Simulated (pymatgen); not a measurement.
# Powder pattern of BaMnO₃

BaMnO₃ is hexagonal, space group P6₃mc (No. 186). What is shown is a simulation from the crystal structure: Mo Kα radiation (0.7107 Å), from 1° to 30°, kinematic theory, the atoms at rest. Lines under 0.5 % of the strongest are left out.

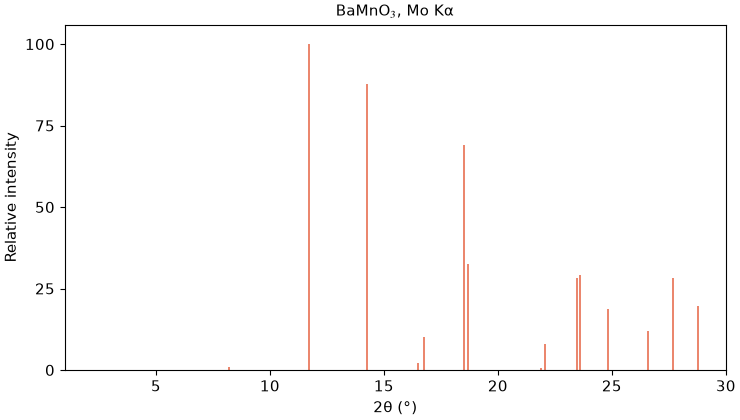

## Read from the plot

1. What d belongs to the highest line, at 2θ = 11.73°?
2. Where would the line at 14.27° stand with Cu Kα radiation (1.54184 Å)?
3. (110) stands at 14.27° and (002) at 16.74°. What are a and c of this hexagonal cell?

## Answers

1. d = λ / (2 sin θ) = 0.7107 / (2 × sin 5.865°) = 3.478 Å; the planes are (101).
2. The spacing stays at 2.861 Å, so sin θ = 1.54184 / (2 × 2.861) = 0.2695 and 2θ = 31.3°.
3. (110) gives a = d√(4(h² + hk + k²)/3) = 2.861 × 2.000 = 5.72 Å; (002) gives c = 2d = 2 × 2.441 = 4.88 Å.

Measured cost: 1.2 s on 1 thread of Arm Neoverse V2, shared host (pymatgen, X-ray powder pattern, BaMnO3).
